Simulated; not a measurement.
# BClH3N (SMILES NBCl): single points off equilibrium

How do the functionals fare away from a minimum? The structure is a structure displaced at random from a GFN2-xTB minimum.

Method: single points in def2-TZVPP; program: unnamed code, Gaussian basis.

Cores are frozen in the correlated methods.

## Step 1: Starting geometry

SMILES `NBCl`, 6 atoms, charge 0, spin multiplicity 1.

Atoms are counted from 1 here; the program's logs count them from 0.

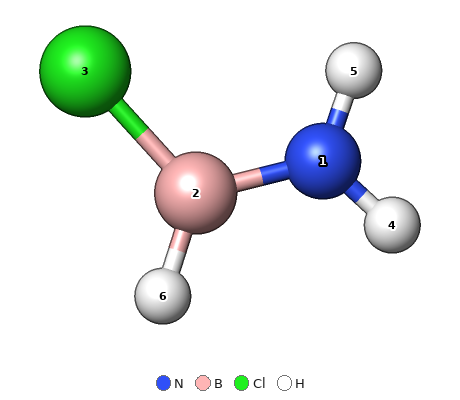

Start geometry, drawn with nitrogen blue, boron pink, chlorine green, hydrogen white; atoms are numbered from 1 in the order of the file.

Coordinates:

```xyz
6
charge 0, multiplicity 1
N    -0.3817   -0.0115   -0.6433
B     0.4093   -0.1622    0.4903
Cl    0.4757    1.1530    1.6114
H    -0.5105   -0.7294   -1.3195
H    -0.8925    0.8355   -0.8549
H     0.9512   -1.1381    0.7242
```

## Step 2: CCSD(T)/def2-TZVPP

run/in.yaml reads:

```yaml
crystal:
  periodic: [false, false, false]
  atoms:
    - {symbol: N, position_ang: [-0.381700, -0.011500, -0.643300]}
    - {symbol: B, position_ang: [0.409300, -0.162200, 0.490300]}
    - {symbol: Cl, position_ang: [0.475700, 1.153000, 1.611400]}
    - {symbol: H, position_ang: [-0.510500, -0.729400, -1.319500]}
    - {symbol: H, position_ang: [-0.892500, 0.835500, -0.854900]}
    - {symbol: H, position_ang: [0.951200, -1.138100, 0.724200]}
basis:
  gaussian: {orbitals: def2-TZVPP}
correlation: {method: ccsd_t}
output: {forces: true}
```

No record of the launch command was kept for these runs.

The program printed, cut to the lines that bear on the results:

```text
Functional definition: HF
  name "HF"
  cite "Fock, Z. Phys. 61, 126 (1930) doi:10.1007/BF01340294"
  parent pbe
[...]
861 factors; integrals over basis functions are off by at most 9.7e-4 eV
[...]
mean field -14708.15467886 eV, -540.5147149027 hartree, gradient 2.3e-6 eV, S^2 0.000000; 0 other end points of the search recorded, 0 dependent functions left out
7 core orbitals not correlated: weight in the atoms' cores, before any rotation towards them, 1.000 or more for the frozen orbitals, at most 0.000 for the correlated occupied ones
reference -14708.15467886 eV, -540.5147149027 hartree; 9, 9 occupied and 130, 130 virtual orbitals, 861 factors
second order -13.77508354 eV of doubles, -0.00000000 eV of singles
cycle   1  -14.27082708 eV  change   -5.0e-1 eV  update   7.0e-2
[...]
cycle  10  -14.62390731 eV  change    6.0e-6 eV  update   5.5e-6
perturbative correction -0.58178841 eV, -0.0213803298 hartree
[...]
Total energy: -14723.36037457 eV, -541.0735139135 hartree
Atom 0 at    -0.381700    -0.011500    -0.643300 Å, force    -0.153430     0.427439    -0.073177 eV/Å
Atom 1 at     0.409300    -0.162200     0.490300 Å, force    -0.912614     0.396055    -0.732463 eV/Å
Atom 2 at     0.475700     1.153000     1.611400 Å, force     0.201274     0.861223     0.808833 eV/Å
Atom 3 at    -0.510500    -0.729400    -1.319500 Å, force     0.018569    -0.416358    -0.311317 eV/Å
Atom 4 at    -0.892500     0.835500    -0.854900 Å, force     0.161532    -0.167776     0.138900 eV/Å
Atom 5 at     0.951200    -1.138100     0.724200 Å, force     0.684670    -1.100583     0.169224 eV/Å
Dipole moment:    -0.217076    -0.129776    -0.445571 e Å
```

It took 26 s on 4 threads, shared host; peak memory 1.6 GiB.

## Step 3: PBE0-D4/def2-TZVPP

Edit run/in.yaml of step 2 so:

```diff
@@ -11,3 +11,3 @@
   gaussian: {orbitals: def2-TZVPP}
-correlation: {method: ccsd_t}
-output: {forces: true}
+hamiltonian: {xc: pbe0, dispersion: d4}
+output: {forces: true, orbitals: {seedname: orbitals}}
```

The program printed, cut to the lines that bear on the results:

```text
Functional definition: PBE0
  name "PBE0"
  cite "Adamo & Barone, J. Chem. Phys. 110, 6158 (1999) doi:10.1063/1.478522"
  cite "Perdew, Burke & Ernzerhof, Phys. Rev. Lett. 77, 3865 (1996) doi:10.1103/PhysRevLett.77.3865"
[... 1 set-up line as earlier in the session ...]
[...]
826 factors; their error is unknown
[...]
mean field -14734.57672026 eV, -541.4857070146 hartree, gradient 3.4e-5 eV, S^2 0.000000; 0 other end points of the search recorded, 0 dependent functions left out
[...]
reference -14734.57674656 eV, -541.4857079812 hartree; 16, 16 occupied and 130, 130 virtual orbitals, 826 factors
Total energy: -14734.64638932 eV, -541.4882673055 hartree
Atom 0 at    -0.381700    -0.011500    -0.643300 Å, force     0.020947     0.424655     0.199198 eV/Å
Atom 1 at     0.409300    -0.162200     0.490300 Å, force    -1.117654     0.601171    -0.921653 eV/Å
Atom 2 at     0.475700     1.153000     1.611400 Å, force     0.186545     0.706363     0.672708 eV/Å
Atom 3 at    -0.510500    -0.729400    -1.319500 Å, force     0.019275    -0.398875    -0.295367 eV/Å
Atom 4 at    -0.892500     0.835500    -0.854900 Å, force     0.170761    -0.189730     0.139156 eV/Å
Atom 5 at     0.951200    -1.138100     0.724200 Å, force     0.720126    -1.143585     0.205958 eV/Å
Dipole moment:    -0.220078    -0.130848    -0.450623 e Å
```

Wall time 0.95 s (4 threads, shared host); peak memory 0.26 GiB.

## Step 4: wB97M-V/def2-TZVPP

Edit run/in.yaml of step 3 so:

```diff
@@ -11,3 +11,3 @@
   gaussian: {orbitals: def2-TZVPP}
-hamiltonian: {xc: pbe0, dispersion: d4}
-output: {forces: true, orbitals: {seedname: orbitals}}
+hamiltonian: {xc: {name: wB97M-V}}
+output: {forces: true}
```

The program printed, cut to the lines that bear on the results:

```text
Functional definition: wB97M-V
  name "wB97M-V"
  cite "Mardirossian & Head-Gordon, J. Chem. Phys. 144, 214110 (2016) doi:10.1063/1.4952647"
  cite "Becke, J. Chem. Phys. 107, 8554 (1997) doi:10.1063/1.475007"
  cite "Vydrov & Van Voorhis, J. Chem. Phys. 133, 244103 (2010) doi:10.1063/1.3521275"
  # Of w^i u^j: cxij and so on, Table III.
[...]
  gx(w, u) = 1 - cx + cx01*u + cx10*w
  gss(w, u) = css00 + css04*u^4 + css10*w + css20*w^2 + css43*w^4*u^3
  gos(w, u) = cos00 + cos10*w + (cos20 + cos21*u)*w^2 + (cos60 + cos61*u)*w^6
[...]
      + integral(e_c_pw_mod_opposite_spin*gos(b97_w_opposite, b97_u_opposite)) + vv10(b, c)
811 factors; their error is unknown
178 factors; integrals over basis functions are off by at most 3.5e-5 eV
[...]
mean field -14739.82747904 eV, -541.6786688407 hartree, gradient 5.0e-5 eV, S^2 0.000000; 0 other end points of the search recorded, 0 dependent functions left out
[...]
reference -14739.82751954 eV, -541.6786703293 hartree; 16, 16 occupied and 130, 130 virtual orbitals, 811 factors
Total energy: -14739.82751954 eV, -541.6786703293 hartree
Atom 0 at    -0.381700    -0.011500    -0.643300 Å, force    -0.031254     0.422559     0.113198 eV/Å
Atom 1 at     0.409300    -0.162200     0.490300 Å, force    -0.995726     0.344924    -0.904272 eV/Å
Atom 2 at     0.475700     1.153000     1.611400 Å, force     0.187840     0.828207     0.767412 eV/Å
Atom 3 at    -0.510500    -0.729400    -1.319500 Å, force     0.019158    -0.390627    -0.288978 eV/Å
Atom 4 at    -0.892500     0.835500    -0.854900 Å, force     0.171762    -0.186155     0.143585 eV/Å
Atom 5 at     0.951200    -1.138100     0.724200 Å, force     0.648221    -1.018907     0.169055 eV/Å
Dipole moment:    -0.217520    -0.129679    -0.446381 e Å
```

Run time: 2.2 s. Hardware: 4 threads, shared host; peak memory 0.32 GiB.

## Step 5: r2SCAN-D4/def2-TZVPP

Edit run/in.yaml of step 4 so:

```diff
@@ -11,3 +11,3 @@
   gaussian: {orbitals: def2-TZVPP}
-hamiltonian: {xc: {name: wB97M-V}}
+hamiltonian: {xc: r2scan, dispersion: d4}
 output: {forces: true}
```

The log in run was not kept; the run's report gives a total energy of -14739.293990 eV.

Run time: 1.1 s. Hardware: 4 threads, shared host; peak memory 0.18 GiB.

## Step 6: PBE-D4/def2-TZVPP

Edit run/in.yaml of step 5 so:

```diff
@@ -11,3 +11,3 @@
   gaussian: {orbitals: def2-TZVPP}
-hamiltonian: {xc: r2scan, dispersion: d4}
+hamiltonian: {xc: pbe, dispersion: d4}
 output: {forces: true}
```

The log in run was not kept; the run's report gives a total energy of -14733.328275 eV.

Wall time 0.7 s (4 threads, shared host); peak memory 0.15 GiB.

## Step 7: BLYP-D4/def2-TZVPP

Edit run/in.yaml of step 6 so:

```diff
@@ -11,3 +11,3 @@
   gaussian: {orbitals: def2-TZVPP}
-hamiltonian: {xc: pbe, dispersion: d4}
+hamiltonian: {xc: {name: BLYP}, dispersion: d4}
 output: {forces: true}
```

The program printed, cut to the lines that bear on the results:

```text
Functional definition: BLYP
  name "BLYP"
  cite "Becke, Phys. Rev. A 38, 3098 (1988) doi:10.1103/PhysRevA.38.3098"
  cite "Lee, Yang & Parr, Phys. Rev. B 37, 785 (1988) doi:10.1103/PhysRevB.37.785"
[...]
795 factors; their error is unknown
[...]
mean field -14740.44402068 eV, -541.7013263281 hartree, gradient 3.0e-5 eV, S^2 0.000000; 0 other end points of the search recorded, 0 dependent functions left out
[...]
reference -14740.44431606 eV, -541.7013371834 hartree; 16, 16 occupied and 130, 130 virtual orbitals, 795 factors
Total energy: -14740.63743445 eV, -541.7084341530 hartree
Atom 0 at    -0.381700    -0.011500    -0.643300 Å, force    -0.003953     0.382405     0.126075 eV/Å
Atom 1 at     0.409300    -0.162200     0.490300 Å, force    -0.830111     0.242162    -0.761784 eV/Å
Atom 2 at     0.475700     1.153000     1.611400 Å, force     0.220908     1.035654     0.985961 eV/Å
Atom 3 at    -0.510500    -0.729400    -1.319500 Å, force    -0.048784    -0.652269    -0.568897 eV/Å
Atom 4 at    -0.892500     0.835500    -0.854900 Å, force    -0.041079     0.124468     0.025694 eV/Å
Atom 5 at     0.951200    -1.138100     0.724200 Å, force     0.703020    -1.132420     0.192952 eV/Å
Dipole moment:    -0.223247    -0.116685    -0.443973 e Å
```

Wall time 0.7 s (4 threads, shared host); peak memory 0.16 GiB.

## Step 8: LC-wPBE/def2-TZVPP

Edit run/in.yaml of step 7 so:

```diff
@@ -11,3 +11,3 @@
   gaussian: {orbitals: def2-TZVPP}
-hamiltonian: {xc: {name: BLYP}, dispersion: d4}
+hamiltonian: {xc: {name: LC-wPBE}}
 output: {forces: true}
```

The log in run was not kept; the run's report gives a total energy of -14736.569339 eV.

Wall time 0.95 s (4 threads, shared host); peak memory 0.18 GiB.

## Step 9: Side by side

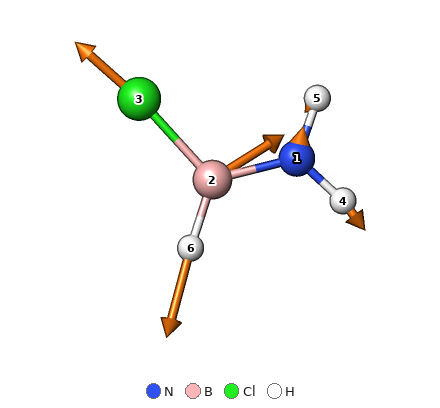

Forces at CCSD(T); the longest arrow is 1.31 eV/Å.

| method | RMS force component (eV/Å) | RMS error against CCSD(T) (eV/Å) | angle to CCSD(T) forces (°) | dipole (D) |
| --- | --- | --- | --- | --- |
| CCSD(T) | 0.539 | reference | reference | 2.46 |
| PBE0-D4 | 0.571 | 0.123 | 12.3 | 2.49 |
| wB97M-V | 0.539 | 0.075 | 8.0 | 2.47 |
| r2SCAN-D4 | 0.553 | 0.079 | 8.1 | 2.51 |
| PBE-D4 | 0.597 | 0.162 | 15.4 | 2.48 |
| BLYP-D4 | 0.585 | 0.154 | 15.0 | 2.45 |
| LC-wPBE | 0.568 | 0.144 | 14.7 | 2.51 |

Energy less the free neutral atoms in their ground states at the same level (atoms from separate runs):

Differences are taken before rounding.

```csv
method,rung,energy less atoms (kJ/mol),from CCSD(T) (kJ/mol)
PBE-D4,GGA,-2206.3,-117.4
BLYP-D4,GGA,-2164.9,-76.0
r2SCAN-D4,meta-GGA,-2165.0,-76.1
PBE0-D4,hybrid,-2167.7,-78.9
LC-wPBE,range-separated hybrid,-2153.0,-64.2
wB97M-V,range-separated hybrid,-2176.4,-87.5
Hartree-Fock,wavefunction,-1584.1,+504.7
MP2,wavefunction,-2133.9,-45.1
CCSD,wavefunction,-2057.2,+31.6
CCSD(T),wavefunction,-2088.8,0
```

What each level took, beside its miss in the forces (shared host):

| method | time | RMS force error (eV/Å) |
| --- | --- | --- |
| CCSD(T) | 26 s | 0 |
| PBE0-D4 | 0.95 s | 0.123 |
| wB97M-V | 2.2 s | 0.075 |
| r2SCAN-D4 | 1.1 s | 0.079 |
| PBE-D4 | 0.7 s | 0.162 |
| BLYP-D4 | 0.7 s | 0.154 |
| LC-wPBE | 0.95 s | 0.144 |

## Step 10: Outcome

| quantity | value |
| --- | --- |
| energy less free atoms, CCSD(T)/def2-TZVPP | -2088.8 kJ/mol |
| RMS force component | 0.539 to 0.597 eV/Å over the methods |
| RMS force error | PBE0-D4 0.123, wB97M-V 0.075, r2SCAN-D4 0.079, PBE-D4 0.162, BLYP-D4 0.154, LC-wPBE 0.144 eV/Å |
| HOMO and LUMO, PBE0-D4 | -8.32 and 0.23 eV |
| T1 diagnostic | 0.011 |

In words: Against CCSD(T) the functionals' energies less atoms differ by -117.4 to -64.2 kJ/mol, PBE-D4 by -117.4 kJ/mol. The reference is not at the basis limit: in triple zeta CCSD(T) underbinds, which counts against methods that bind more; the gaps are no ranking. For forces wB97M-V does best and PBE-D4 worst. Frozen-core CCSD(T) forces in triple zeta carry basis errors of their own, and this is one geometry, so small gaps rank nothing.
